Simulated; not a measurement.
Single-point calculation, with input and output: Mg

Mg (2 atoms in the cell), computed with DFT, LDA, PAW with the program's default frozen-core files, scalar-relativistic; levels and slopes on a fine mesh, independent-particle optical spectra, no spin polarisation.

The structure derives from an entry of the Crystallography Open Database. It belongs to a series of runs on one base structure; here: PAW files in place of LAPW. Figures and captions count atoms from 1; the log counts them from 0 in places.

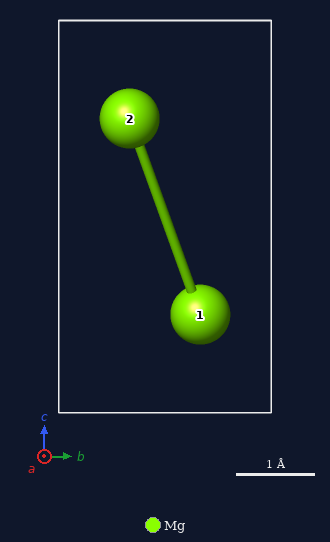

**Figure 1.** The structure (ball-and-stick view of the cell of the calculation, along the a axis; atoms are numbered from 1 in the order of the input). Near neighbours in the crystal (not all of them lie inside the picture): Mg has 12 Mg at 3.11 to 3.15 Å.

The input:
```yaml
crystal:
  lattice:
    - [3.14802840018, 0.0, 0.0]
    - [-1.57401420009, 2.72627256639, 0.0]
    - [0.0, 0.0, 5.03731857963]
  atoms:
    - { symbol: Mg, position: [0.333333333333, 0.666666666667, 0.25] }
    - { symbol: Mg, position: [0.666666666667, 0.333333333333, 0.75] }
kpoints:
  mp_grid: { grid: [12, 12, 8] }
scf:
  occupations: { method: fermi_dirac, width: 0.1 }
hamiltonian:
  xc: lda
  pseudopotentials: { kind: paw }
output:
  forces: true
  stress: true
  eigenvalues: true
  eigenstates:
    nscf_kmesh: { grid: [20, 20, 12] }
    de_dk: true
    e_range: [-14, 14]
  optics:
    e_range: [0, 25]
    de: 0.2
    sigma: 0.2
    bands: { spectra_wanted_up_to: 25 }
    nscf_kmesh: { grid: [20, 20, 12] }
    drude_damping: 0.03
checkpoint:
  write: ck
  write_wavefunctions: false
```

Machine: 1 thread of Intel Xeon (Granite Rapids), 64 GiB of memory available, shared host.

Launch command:
```bash
dft run input.yaml --threads 1 --pin off --max-ram 3072MiB --backend cpu --events-out ev --progress --plain --runs-dir out
```

Log:
```
Engine: dft, x86_64-unknown-linux-gnu
Pseudopotentials: kind: paw
Pseudopotential: Mg, paw, valence charge 10, recommended cutoff 420 eV (normal), Mg.paw
Functional definition: SPW92
  exchange = slater_x
  correlation = pw_c
Crystal: 2 atoms, lattice volume = 43.232 Å³
Basis set: ecut = 420 eV, 845 PW (Γ)
Bands: 14, of which v1, the nominal top of the filled ones, is band 10 counted from 1 (9 counted from 0)
Symmetry: 24 space group operations
Space group: P63/mmc (ITA 194), of the structure as read, at distance tolerance 3.5e-5 Å
k-points: 95 of 1152
Non-local potential: Mg, projectors of the file, l = 0: 3, l = 1: 2, l = 2: 1
PAW form: soft (Blöchl's): semilocal exchange-correlation on the pseudo side does not see the compensation charge
PAW frozen core: Mg, regenerated for the run's functional, and the local potential with it (the file was generated under x = pbe(κ = 0.804, μ = 0.2195149727645171), c = pbe(β = 0.06672455060314922))
PAW one-centre angular grid: Mg, 110 points (default); XC on 64 Gauss nodes
Initial density: superposition of atomic densities (neutral atoms: chi_scale 0, normalization atom), corrected by the library's trained network
Initial wavefunctions: pseudopotential atomic-orbital guess
Functional: x = slater, c = lda
SCF iter   1: F=—  HF=-3803.226268 eV  |F-HF|=—  |Δ(HF+E_count)|=         —  Δρ=6.48e-3  dr2=6.32e-3  ethr=1.77e-3  ⟨swp⟩=5.0  Hψ=6770  notcnv=0
preconditioner: auto → none  [metal: Δε(μ)=0.035 eV  Ē_g=7.129 eV  σ=0.100 eV  W_gap=0.09  n_scr=8 (ndim 8)  ℏωp=11.3 eV  f_vac=0.000  D(μ)=0.79/eV (n_scr^D=2)  sad-step TF]
SCF iter   2: F=—  HF=-3803.218509 eV  |F-HF|=—  |Δ(HF+E_count)|=   7.76e-3  Δρ=2.54e-3  dr2=1.35e-3  ethr=3.16e-5  ⟨swp⟩=2.0  Hψ=2926  notcnv=0
SCF iter   3: F=—  HF=-3803.217992 eV  |F-HF|=—  |Δ(HF+E_count)|=   5.17e-4  Δρ=4.32e-4  dr2=6.94e-5  ethr=6.76e-6  ⟨swp⟩=2.0  Hψ=2090  notcnv=0
SCF iter   4: F=—  HF=-3803.218007 eV  |F-HF|=—  |Δ(HF+E_count)|=   1.48e-5  Δρ=3.10e-5  dr2=1.79e-7  ethr=3.47e-7  ⟨swp⟩=1.0  Hψ=1330  notcnv=0
SCF iter   5: F=—  HF=-3803.218006 eV  |F-HF|=—  |Δ(HF+E_count)|=   1.15e-6  Δρ=3.21e-6  dr2=2.33e-9  ethr=8.95e-10  ⟨swp⟩=2.0  Hψ=2299  notcnv=0
SCF iter   6: F=—  HF=-3803.218006 eV  |F-HF|=—  |Δ(HF+E_count)|=   3.23e-9  Δρ=1.31e-7  dr2=4.97e-12  ethr=1.00e-12  ⟨swp⟩=4.6  Hψ=6273  notcnv=0
SCF iter   7: F=-3803.218006 eV  HF=-3803.218006 eV  |F-HF|=4.55e-13  |Δ(HF+E_count)|=  3.18e-12  Δρ=8.28e-9  dr2=2.58e-14  ethr=1.00e-12  ⟨swp⟩=4.2  Hψ=4648  notcnv=0
SCF 1 converged in 7 iterations: F = -3803.218006 eV  dr2 = 2.58e-14
  greatest PAW one-centre occupation: 1.000 electrons in one spin orbital (limit 2), on the Mg atom at site 1 (counted from 0), in its partial waves of l = 1
```

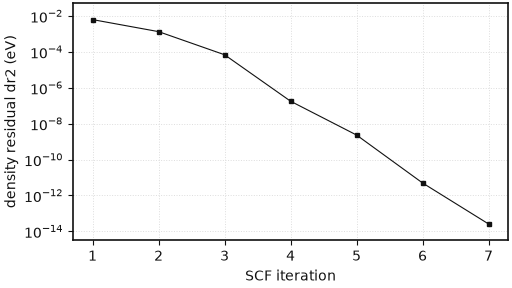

**Figure 2.** Convergence of the self-consistent field: density residual dr2 against the SCF iteration. The residual falls at every step.

```
NSCF: frozen V_eff on 308 k-points
Optics k sum: 0 of 308 k-points
Optics k sum: 16 of 308 k-points
Optics k sum: 31 of 308 k-points
Optics k sum: 47 of 308 k-points
Optics k sum: 62 of 308 k-points
Optics k sum: 77 of 308 k-points
Optics k sum: 93 of 308 k-points
Optics k sum: 108 of 308 k-points
Optics k sum: 124 of 308 k-points
Optics k sum: 139 of 308 k-points
Optics k sum: 154 of 308 k-points
Optics k sum: 170 of 308 k-points
Optics k sum: 185 of 308 k-points
Optics k sum: 201 of 308 k-points
Optics k sum: 216 of 308 k-points
Optics k sum: 231 of 308 k-points
Optics k sum: 247 of 308 k-points
Optics k sum: 262 of 308 k-points
Optics k sum: 278 of 308 k-points
Optics k sum: 293 of 308 k-points
Optics k sum: 308 of 308 k-points
Optics k sum: 0 of 308 k-points
Optics k sum: 16 of 308 k-points
Optics k sum: 31 of 308 k-points
Optics k sum: 47 of 308 k-points
Optics k sum: 62 of 308 k-points
Optics k sum: 77 of 308 k-points
Optics k sum: 93 of 308 k-points
Optics k sum: 108 of 308 k-points
Optics k sum: 124 of 308 k-points
Optics k sum: 139 of 308 k-points
Optics k sum: 154 of 308 k-points
Optics k sum: 170 of 308 k-points
Optics k sum: 185 of 308 k-points
Optics k sum: 201 of 308 k-points
Optics k sum: 216 of 308 k-points
Optics k sum: 231 of 308 k-points
Optics k sum: 247 of 308 k-points
Optics k sum: 262 of 308 k-points
Optics k sum: 278 of 308 k-points
Optics k sum: 293 of 308 k-points
Optics k sum: 308 of 308 k-points
Optics k sum: 0 of 308 k-points
Optics k sum: 16 of 308 k-points
Optics k sum: 31 of 308 k-points
Optics k sum: 47 of 308 k-points
Optics k sum: 62 of 308 k-points
Optics k sum: 77 of 308 k-points
Optics k sum: 93 of 308 k-points
Optics k sum: 108 of 308 k-points
Optics k sum: 124 of 308 k-points
Optics k sum: 139 of 308 k-points
Optics k sum: 154 of 308 k-points
Optics k sum: 170 of 308 k-points
Optics k sum: 185 of 308 k-points
Optics k sum: 201 of 308 k-points
Optics k sum: 216 of 308 k-points
Optics k sum: 231 of 308 k-points
Optics k sum: 247 of 308 k-points
Optics k sum: 262 of 308 k-points
Optics k sum: 278 of 308 k-points
Optics k sum: 293 of 308 k-points
Optics k sum: 308 of 308 k-points
NSCF: frozen V_eff on 308 k-points
output.optics: what the bands over the 43 summed would add to eps1, eps2 and the energy-loss function is held between a lower and an upper bound (5 Lanczos steps). eps1, eps2 and their loss function (loss_summed_bands) are given on every row as the summed bands alone make them. Along an axis, on a row where the two bounds hold the loss function to about 1 % of the greater of itself and 0.5 % of |1/eps|, its cell (loss_completed) is given, with the completed eps1 and eps2 that it is formed of (a cell that is left empty reads nan in the table and null in the record). The two bounds hold it so along every axis on all 125 rows up to 25.000 eV. The run works to bound the rows up to 25.000 eV and no higher ones: a peak of the loss function over that energy may be left empty with no warning. To have the run work for it, set output.optics.bands.spectra_wanted_up_to to a higher energy. perfect_screening_sum, loss_f_sum_n_eff and, beside carriers, perfect_screening_limit are those of loss_summed_bands: over the bounded function the two sums would run over rows that are not all bounded, and lack what the bands left out lay past the top of the energy grid. Bounded is said of the bands left out alone, which are those that the basis at basis.ecutwfc holds: it says nothing of that cutoff, of the k-point mesh, of what the sum inside its cells errs by (eps2_relative_error), of the factors of all_electron_strengths, nor of how far the SCF is converged. The bands left out are taken at the k-points, and what their mean over the points' cells stands off that by is in neither bound: the run's estimate of it, which the test of a row counts in, is 0.06 % of |eps| at the most among the values given; where the mean stood off by over 0.5 % the points' spread read 0.1 to 3 times that
SCF converged after 7 iterations
Free energy (F): -3803.218006 eV
Harris-Foulkes:  -3803.218006 eV  (|F-HF|=4.55e-13)
Internal energy: -3803.191537 eV  (E = F + TS)
E sigma→0 (E₀):  -3803.204771 eV
Entropy (-TS):   -0.026469 eV (-13.234 meV/atom)
Fermi energy:    5.922502 eV
--- Per-component energies (eV) ---
  E_band       = -705.271764
  E_kinetic    = 151.170327
  E_local      = -3192.894056  (includes V_loc(G=0)·N_el)
  E_nonlocal   = 193.227917
  E_hartree    = 1137.239687
  E_xc         = -56.837662
  E_vxc        = -73.891943  (∫ρ·V_xc dr)
  E_paw        = -542.536026  (= ΣΔE_a)
  E_vpaw       = -57.363389  (= ΣTr[D̂ρ^β])
  E_aug_tail   = 0.000001  (compensation charges beyond the density's cutoff)
  E_ewald      = -1492.862683
  E_core_change = 0.300959  (= ΣΔE_core)
  E_smearing   = -0.026469  (= −TS)
  E_closure    = 0.000000  (closes the sum)
  Σ components = -3803.218006   (vs F -3803.218006, Δ=0.00e0)
--- Forces (eV/Å), atoms counted from 1 ---
  atom   1  Mg     0.00000000     0.00000000     0.00000000
  atom   2  Mg     0.00000000    -0.00000000     0.00000000
  max |Σ_I F_I| component: 4.63e-18 eV/Å
--- Stress (GPa, compression-positive) ---
        0.015251       0.000000       0.000000
        0.000000       0.015251       0.000000
        0.000000       0.000000      -0.015847
  P = ⅓ Tr σ = 0.0049 GPa (0.049 kbar)
--- Band table (eV; the first three rows and the last of 95) ---
  k-point 0: bands = ["-69.2961", "-69.2916", "-36.7451", "-36.7079", "-36.7079", "-36.7014", "-36.7012", "-36.7012", "-1.2193", "4.3001", "4.8250", "17.0405", "17.0405", "17.1703"]
  k-point 1: bands = ["-69.2959", "-69.2917", "-36.7435", "-36.7077", "-36.7077", "-36.7031", "-36.7014", "-36.7014", "-1.1261", "3.2149", "6.0677", "17.1123", "17.1123", "17.2304"]
  k-point 2: bands = ["-69.2954", "-69.2922", "-36.7387", "-36.7078", "-36.7070", "-36.7070", "-36.7021", "-36.7021", "-0.8472", "2.0663", "7.6889", "15.5107", "17.3192", "17.3192"]
  k-point 94: bands = ["-69.2910", "-69.2910", "-36.7351", "-36.7351", "-36.7249", "-36.7249", "-36.7091", "-36.7091", "6.1284", "6.1284", "6.6247", "6.6247", "7.5408", "7.5408"]
--- Fermi surface from the table of eigenstates, both spin states counted (twice the sheets' area in a run without spin) ---
  How far the three rows differ hints at the mesh's error and does not bound it.
  reading                E - E_F (eV)   area (Å⁻²)  resistivity times mean free path along x, y, z (Ω·m²), under one mean free path over the surface
  by tetrahedra                0.0663       28.826  1.1931e-15  1.1931e-15  8.6773e-16
  by the states' slopes        0.0444       30.729  1.0063e-15  1.0063e-15  9.7279e-16
  on every second point        0.0702       17.490  1.9705e-15  1.9705e-15  1.4259e-15
```

Results in brief:

```tsv
quantity	value
outcome	converged
space group (tolerance 0.01 Å)	P6₃/mmc (194)
electrons treated	20
free energy	−3803.2180 eV
Fermi energy	5.923 eV
pressure	0.00 GPa
largest force (length of the vector)	under 0.001 eV/Å
wall time	3.2 min
peak memory	1.2 GiB
```

Remarks:

Warnings of the run: the optical spectrum is taken on partly filled bands.
